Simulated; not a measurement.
## WS2: single-point calculation

The run: single-point calculation of WS2 (P6₃/mmc, 6 atoms in the cell). Method and program: DFT PBE, scalar-relativistic, plane waves, PAW, spin-polarised.

The structure derives from an entry of the Crystallography Open Database. It belongs to a series of runs on one base structure; here: the base's level on the hybrids' mesh. Figures and captions count atoms from 1; the log counts them from 0 in places.

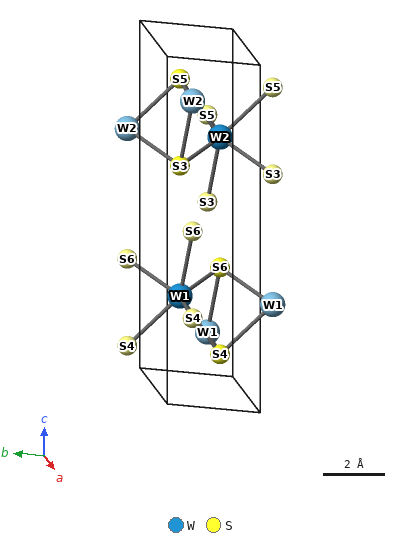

The structure as given in the input (ball-and-stick view of the cell of the calculation, seen at an oblique angle; neighbours outside the cell are drawn fainter; atoms are numbered from 1 in the order of the input). An atom can appear more than once, as a periodic image. Near neighbours in the periodic cell (some may lie outside the picture): W has 6 S at 2.41 Å; S has 3 W at 2.41 Å.

### The input
```yaml
crystal:
  lattice:
    - [3.1694215345, 0.0, 0.0]
    - [-1.5847107673, 2.7447995642, 0.0]
    - [0.0, 0.0, 12.5835761286]
  atoms:
    - { symbol: W, position: [0.3333333333, 0.6666666667, 0.25], spin: 0.05 }
    - { symbol: W, position: [0.6666666667, 0.3333333333, 0.75], spin: -0.05 }
    - { symbol: S, position: [0.3333333333, 0.6666666667, 0.6249776081] }
    - { symbol: S, position: [0.6666666667, 0.3333333333, 0.12497772] }
    - { symbol: S, position: [0.3333333333, 0.6666666667, 0.8750223919] }
    - { symbol: S, position: [0.6666666667, 0.3333333333, 0.37502228] }
basis:
  ecutwfc: 420
  ecutrho_ratio: 4
kpoints:
  mp_grid: { grid: [4, 4, 1] }
hamiltonian:
  xc: pbe
scf:
  occupations: { method: gaussian, width: 0.05 }
  lower_state_search: "off"
output:
  forces: true
  stress: true
  eigenvalues: true
  populations: true
  write_density: true
  write_potential: true
  elf: true
  volumetric_format: npy
magnetization:
  spin_polarized: true
checkpoint:
  read: start.run
  write: ck
  compress: false
  write_wavefunctions: false
  write_every: 100000
```

Run on 4 threads of Arm Neoverse V1, 24 GiB of memory available, shared host.

Run as:
```bash
dft run input.yaml --threads 4 --pin off --max-ram 8192MiB --backend cpu --events-out ev --progress --plain --runs-dir out
```

### Log
```
Engine: dft, aarch64-unknown-linux-gnu
Pseudopotentials: kind: paw
Pseudopotential: W, paw, valence charge 14, recommended cutoff 420 eV (normal), W.paw
Pseudopotential: S, paw, valence charge 6, recommended cutoff 420 eV (normal), S.paw
Functional definition: PBE
  parameter kappa = 0.804
  parameter beta = 0.06672455060314922
  exchange = pbe_x(kappa = kappa, mu = beta*pi^2/3)
  correlation = pbe_c(beta = beta)
Crystal: 6 atoms, lattice volume = 109.470 Å³
Basis set: ecut = 420 eV, 2107 PW (Γ), exchange–correlation on 48×48×180 points (8 copies of the dense FFT grid, shifted against one another)
Bands: 33, of which v1, the nominal top of the filled ones, is band 26 counted from 1 (25 counted from 0)
Symmetry: 12 space group operations
Space group: P-6m2 (ITA 187), of the structure as read, at distance tolerance 4.8e-5 Å
Magnetic group: BNS 194.267 (UNI 1497), of the structure as read, at distance tolerance 4.8e-5 Å
k-points: 4 of 16 (time reversal used)
Non-local potential: W, projectors of the file, l = 0: 3, l = 1: 2, l = 2: 2, l = 3: 1
Non-local potential: S, projectors of the file, l = 0: 2, l = 1: 2, l = 2: 2
PAW form: soft (Blöchl's): semilocal exchange-correlation on the pseudo side does not see the compensation charge
PAW one-centre angular grid: W, 590 points (default); XC on 64 Gauss nodes
PAW one-centre angular grid: S, 110 points (default); XC on 64 Gauss nodes
Initial density: read from a saved state, or passed on in memory by an earlier SCF of this step, an earlier step, the calling program or the single point that the run made first
Stability of the state it starts from, as read at its close in the collinear treatment: not read negative (Ritz values of 1 − χ₀K, real part plus size of imaginary part, from 0.99 to 1.2, by its mixing steps under the symmetry group of the SCF that read it); its run was given moments
Starting moments: Σ|m| = 0.1 μB on 2 of 6 sites; this step starts from the density that it was given
Initial wavefunctions: pseudopotential atomic-orbital guess
Functional: x = pbe(κ = 0.804, μ = 0.2195149727645171), c = pbe(β = 0.06672455060314922)
iter 1 solved again at ethr=2.40e-6 eV; its pass at ethr=3.10e-3 eV (dr2=1.25e-3 eV) is discarded
SCF iter   1: F=—  HF=-24382.883890 eV  |F-HF|=—  |Δ(HF+E_count)|=         —  Δρ=3.88e-4 (↑3.88e-4 ↓3.88e-4)  dr2=1.95e-3  dr2_m=1.81e-14  M=0.000 μB ∫|m|=0.000 μB  β_m=0.30  ethr=2.40e-6  ⟨swp⟩=2.5  Hψ=1806  notcnv=0
eigensolver tolerance schedule calibrated: the retry pair's looser diagonalisation under-reported the residual by θ = 0.36 (0.12/decade); ethr = c·dr2/N_el runs at the constant in force after the calibration composes with the one it found (an armed cap, an earlier calibration), c = 7.4e-2
preconditioner: auto → Resta (q_TF=auto, 2.410 Å⁻¹)  ε∞=7.1  [insulator: Δε(μ)=1.414 eV  Ē_g=8.610 eV  σ=0.050 eV  W_gap=1.00  n_scr=26 (ndim 8)  ℏωp=21.3 eV  f_vac=0.022  D(μ)=0.00/eV (n_scr^D=0)  ε∞_Penn≈7.1]
spin=Collinear: Resta preconditioning applied to the charge; magnetization (m = ρ↑ − ρ↓) channel mixes plain (no charge-response kernel on spin).
SCF iter   2: F=—  HF=-24382.883656 eV  |F-HF|=—  |Δ(HF+E_count)|=   2.34e-4  Δρ=2.02e-4 (↑2.02e-4 ↓2.02e-4)  dr2=4.15e-4  dr2_m=1.50e-14  M=0.000 μB ∫|m|=0.000 μB  β_m=0.41  ethr=2.40e-6  ⟨swp⟩=2.0  Hψ=286  notcnv=0
SCF iter   3: F=—  HF=-24382.883602 eV  |F-HF|=—  |Δ(HF+E_count)|=   5.38e-5  Δρ=9.51e-5 (↑9.51e-5 ↓9.51e-5)  dr2=6.22e-5  dr2_m=2.08e-14  M=0.000 μB ∫|m|=0.000 μB  β_m=0.70  ethr=5.91e-7  ⟨swp⟩=2.0  Hψ=326  notcnv=0
SCF iter   4: F=—  HF=-24382.883603 eV  |F-HF|=—  |Δ(HF+E_count)|=   1.61e-6  Δρ=2.03e-5 (↑2.03e-5 ↓2.03e-5)  dr2=2.20e-6  dr2_m=7.86e-14  M=0.000 μB ∫|m|=0.000 μB  β_m=0.85  ethr=8.87e-8  ⟨swp⟩=2.0  Hψ=376  notcnv=0
SCF iter   5: F=—  HF=-24382.883605 eV  |F-HF|=—  |Δ(HF+E_count)|=   1.75e-6  Δρ=5.31e-6 (↑5.31e-6 ↓5.31e-6)  dr2=2.32e-7  dr2_m=3.32e-14  M=0.000 μB ∫|m|=0.000 μB  β_m=0.92  ethr=3.13e-9  ⟨swp⟩=2.0  Hψ=408  notcnv=0
SCF iter   6: F=-24382.883605 eV  HF=-24382.883605 eV  |F-HF|=5.39e-8  |Δ(HF+E_count)|=   1.69e-7  Δρ=2.75e-6 (↑2.75e-6 ↓2.75e-6)  dr2=8.02e-8  dr2_m=4.36e-15  M=0.000 μB ∫|m|=0.000 μB  ethr=1.43e-10  ⟨swp⟩=9.8  Hψ=1736  notcnv=0
WARN: the starting moments were not kept: the SCF closed with an absolute magnetisation of 5.9e-8 μB, where they sum to 0.1 μB in size (2 sites). That is at most 0.1 of that sum. Measured as dr2_m measures the in/out step, that magnetisation stands 2.1e-16 eV from none, at or under the dr2_threshold of 1.0e-7 eV: it is no larger than a step whose dr2_m would equal this threshold. The system may hold no moment; this SCF shows only that its start led to no more than that. This SCF took its magnetisation from a saved state (the deck's checkpoint.read, a session's seed or a resume), or from the single point or search that the run made first, and not from the starting moments. Where the run's atoms have moved since that state, how it is taken is a key of its own (checkpoint.density_extrapolation: follow_atoms, where typed, takes the whole of its magnetisation to them with its atoms, but for some exceptions; the density_extrapolation keyword of a session's seed is the same key). To be rid of a resumed run's state, run its deck in a fresh run directory. To be rid of the state of a single point that the run made first, give starting moments in the input or, where a deck that gives them still makes one, type scf.lower_state_search: off. To try another start, run it without that state.
SCF 1 converged in 6 iterations: F = -24382.883605 eV  dr2 = 8.02e-8
  greatest PAW one-centre occupation: 1.000 electrons in one spin orbital (limit 2), on the W atom at site 1 (counted from 0), in its partial waves of l = 0
SCF converged after 6 iterations
Magnetization: 0.0000 μB (26.0000 up, 26.0000 down)
Absolute magnetization: 0.0000 μB (∫|ρ↑−ρ↓|, with the PAW one-centre terms)
Spin contamination: 0.0000 ħ² per cell (⟨S²⟩ above its minimum at these occupations)
Per-site moments (μB) at R_I (Å): [(-4.727747109397281e-9, 0.9954382564125075), (-4.016423892468778e-9, 0.9954386350811589), (1.7768657203350975e-9, 0.9954386350811589), (2.8335090830536672e-9, 0.9954382564125075), (1.7768657899837928e-9, 0.9954386350811589), (2.833508961901443e-9, 0.9954382564125075)]
Free energy (F): -24382.883605 eV
Harris-Foulkes:  -24382.883605 eV  (|F-HF|=5.39e-8)
Internal energy: -24382.883605 eV  (E = F + TS)
E sigma→0 (E₀):  -24382.883605 eV
Fermi energy:    11.908420 eV
--- Per-component energies (eV) ---
  E_band       = -395.380640
  E_kinetic    = 1332.393414
  E_local      = -3668.163571  (includes V_loc(G=0)·N_el)
  E_nonlocal   = 114.746061
  E_hartree    = 1462.978934
  E_xc         = -924.350993
  E_vxc        = -830.139861  (∫ρ·V_xc dr)
  E_paw        = -19526.237649  (= ΣΔE_a)
  E_vpaw       = -270.170532  (= ΣTr[D̂ρ^β])
  E_aug_tail   = -0.000123  (compensation charges beyond the density's cutoff)
  E_ewald      = -3174.249679
  E_smearing   = -0.000000  (= −TS)
  E_closure    = -0.000000  (closes the sum)
  Σ components = -24382.883605   (vs F -24382.883605, Δ=0.00e0)
--- Forces (eV/Å), atoms counted from 1 ---
  atom   1  W      0.00000000    -0.00000000     0.00000000
  atom   2  W     -0.00000000     0.00000000     0.00000000
  atom   3  S      0.00000000    -0.00000000     0.08211742
  atom   4  S     -0.00000000     0.00000000     0.08198038
  atom   5  S      0.00000000    -0.00000000    -0.08211742
  atom   6  S     -0.00000000     0.00000000    -0.08198038
  max |Σ_I F_I| component: 1.39e-17 eV/Å
--- Stress (GPa, compression-positive) ---
        1.838959       0.000000       0.000000
        0.000000       1.838959      -0.000000
        0.000000      -0.000000       2.000034
  P = ⅓ Tr σ = 1.8927 GPa (18.927 kbar)
--- Band table (eV; the first three rows and the last of 8) ---
  k-point 0 ↑: bands = ["-63.2825", "-63.2821", "-27.5688", "-27.5685", "-27.4052", "-27.4052", "-27.4048", "-27.4048", "-4.2665", "-4.0872", "-2.7252", "-2.3830", "3.7832", "4.6694", "7.5612", "7.8048", "7.8048", "7.8157", "7.8157", "9.0260", "9.0260", "9.0662", "9.0662", "9.6047", "10.1111", "11.2028", "13.5411", "13.5411", "13.5497", "13.5497", "13.6086", "13.6086", "13.7513"]
  k-point 1 ↑: bands = ["-63.2736", "-63.2732", "-27.5811", "-27.5807", "-27.5366", "-27.5362", "-27.4464", "-27.4460", "-3.3244", "-3.1547", "-2.3321", "-2.0794", "4.7482", "5.4392", "6.0415", "6.2818", "6.4201", "6.9583", "7.9380", "7.9956", "8.6288", "8.6680", "8.6852", "9.3450", "9.6862", "9.8032", "12.6172", "13.1112", "13.2846", "13.4922", "13.6518", "14.1908", "14.6546"]
  k-point 2 ↑: bands = ["-63.2647", "-63.2643", "-27.7519", "-27.7516", "-27.5041", "-27.5038", "-27.4872", "-27.4869", "-2.0602", "-1.9790", "-1.8181", "-1.7448", "3.9939", "4.2209", "5.3205", "5.5032", "5.8938", "6.4562", "7.1997", "7.2644", "8.3568", "8.5148", "9.3061", "9.4617", "9.6038", "9.7491", "13.5380", "13.5731", "13.8519", "14.0967", "14.3744", "15.1353", "15.1573"]
  k-point 3 ↓: bands = ["-63.2647", "-63.2643", "-27.6881", "-27.6877", "-27.5532", "-27.5529", "-27.5042", "-27.5038", "-2.1022", "-2.0018", "-1.8104", "-1.7024", "4.8265", "4.9376", "5.2909", "5.3971", "6.3867", "6.5315", "6.7332", "7.2022", "7.2949", "7.4356", "8.5863", "8.8097", "10.0000", "10.0779", "12.7753", "13.3614", "13.6358", "13.9280", "14.1118", "14.4747", "15.4643"]
--- Löwdin populations: 6 sites ---
  site symbol       q [e]    m [muB]
     0      W     13.5391    -0.0000
     1      W     13.5392    -0.0000
     2      S      6.1131     0.0000
     3      S      6.1132     0.0000
     4      S      6.1131     0.0000
     5      S      6.1132     0.0000
  spilling = 0.009022 (of n_electrons = 52.000000)
```

### File populations.tsv
```
# site	symbol	l	j	q_up	q_dn
# orbitals = lowdin
# n_electrons = 52.000000
# spilling = 0.009022
0	W	0_5S	-	0.988521	0.988521
0	W	0_6S	-	0.300300	0.300300
0	W	1_5P	-	2.997936	2.997936
0	W	2_5D	-	2.482783	2.482783
1	W	0_5S	-	0.988521	0.988521
1	W	0_6S	-	0.300303	0.300303
1	W	1_5P	-	2.997936	2.997936
1	W	2_5D	-	2.482841	2.482841
2	S	0_3S	-	0.891884	0.891884
2	S	1_3P	-	2.164674	2.164674
3	S	0_3S	-	0.891883	0.891883
3	S	1_3P	-	2.164705	2.164705
4	S	0_3S	-	0.891884	0.891884
4	S	1_3P	-	2.164674	2.164674
5	S	0_3S	-	0.891883	0.891883
5	S	1_3P	-	2.164705	2.164705
```

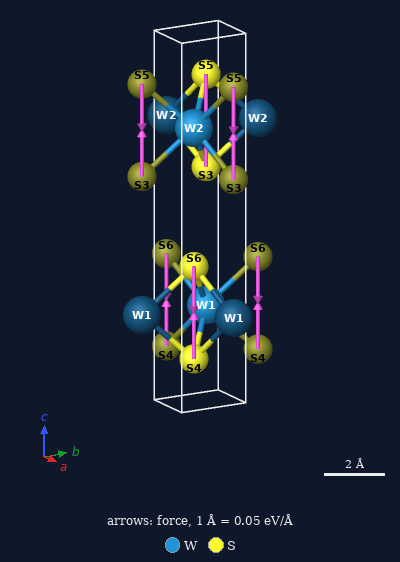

Forces on the atoms as pink arrows (ball-and-stick view of the cell of the calculation, seen slightly off an axis; neighbours outside the cell are drawn fainter; atoms are numbered from 1 in the order of the input). The largest act on all 4 S atoms (0.08 eV/Å). The geometry is not a stationary point of this energy.

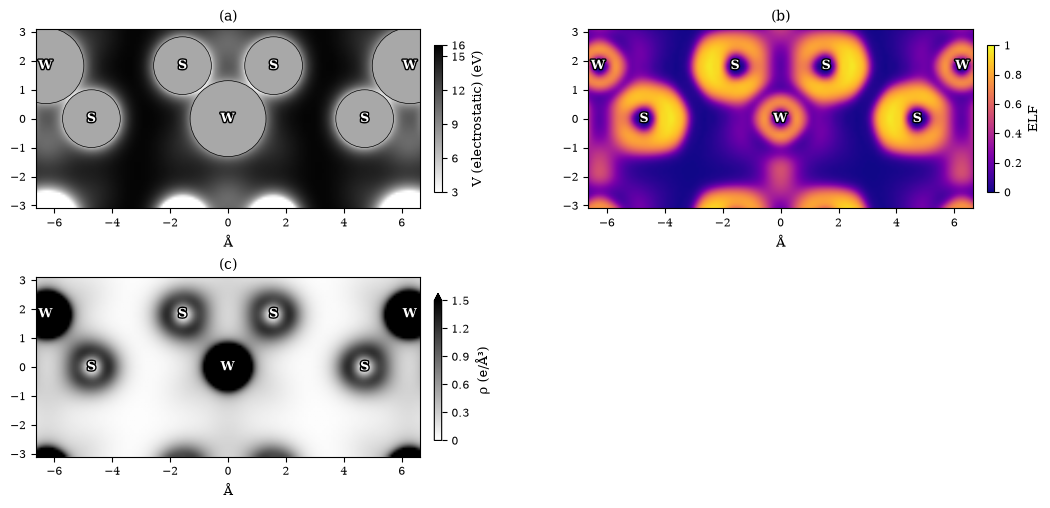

(a) electrostatic potential energy of an electron; (b) ELF; (c) valence pseudo-density on the (110) plane of the conventional cell. Grey discs, where drawn, cover atomic cores. Atoms in the plane: W and S. W–S (2.41 Å): ρ at the midpoint is about 0.62 e/Å³; the ELF is about 0.50 at the midpoint. Away from the nuclei the density in this plane falls to 0.01 e/Å³ at its lowest. The ELF has a maximum of about 0.55 in the space between the atoms. The strong features right at W lie inside the PAW spheres (semicore, d or f shells) and say nothing about bonding. Outside the cores the potential energy rises away from the atoms and is highest about 1.9 Å from the nearest atoms; outside the discs it spans about 12 eV, and its zero is arbitrary. Core electrons are frozen (PAW), so the fields are smoothed inside the atomic spheres.

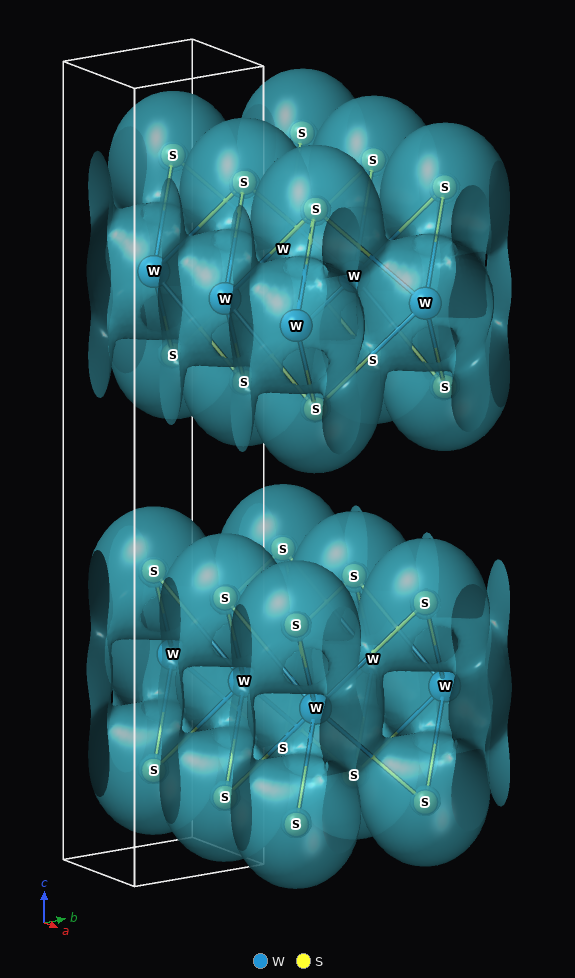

Isosurface of the valence pseudo-density at 0.5 e/Å³ (cyan), seen slightly off an axis. Sticks mark near contacts. The outline is the cell set on symmetry axes. At this value the density is joined into sheets; it holds about 70 % of the electrons treated as valence (semicore included). On the grid the lowest density along these lines, outside the cores, is 0.62 e/Å³ (W–S, 2.41 Å).

### Results in brief

```tsv
quantity	value
outcome	converged
space group (tolerance 0.01 Å)	P6₃/mmc (194)
electrons treated	52
free energy	−24382.8836 eV
Fermi energy	11.908 eV
gap on the k-point mesh	1.41 eV
net moment of the cell	0.00 μB
integrated absolute moment	0.00 μB
pressure	1.89 GPa
largest force (length of the vector)	0.082 eV/Å
wall time	1.4 s (CPU time 4.1 s)
peak memory	0.39 GiB
```

Warnings of the run: some starting moments were not kept. Spin–orbit coupling is left out, which matters for W.
